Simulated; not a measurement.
# Relaxation around a Ti interstitial in K₂TiF₆

A Ti interstitial in K₂TiF₆, a crystal with space group P3̄m1: charge state +3, in a supercell of 55 atoms whose total spin moment was set to 1 μB. The atoms were relaxed with r²SCAN.

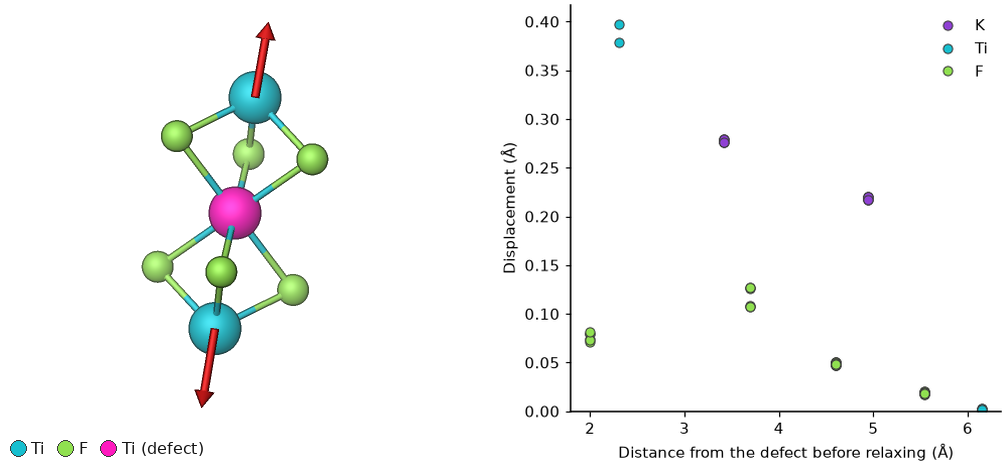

Left: the surroundings of the defect before relaxing, with arrows 4 times as long as the displacements. Right: how far each other atom moves.

The nearest neighbours of the Ti atom are six F. Their distance from it shrinks from 2.00 to 1.93 Å on average. The largest displacement of another atom is 0.40 Å; beyond 4.6 Å, half the shortest distance between a defect and its periodic image, no atom moves by more than 0.23 Å.

Measured cost: 13 min on 4 threads of Arm Neoverse N1, shared host (relaxation of atoms, r2SCAN, spin-polarised, K12Ti7F36, 55 atoms, charge +3, k-mesh 1×1×1, cutoff 500 eV).
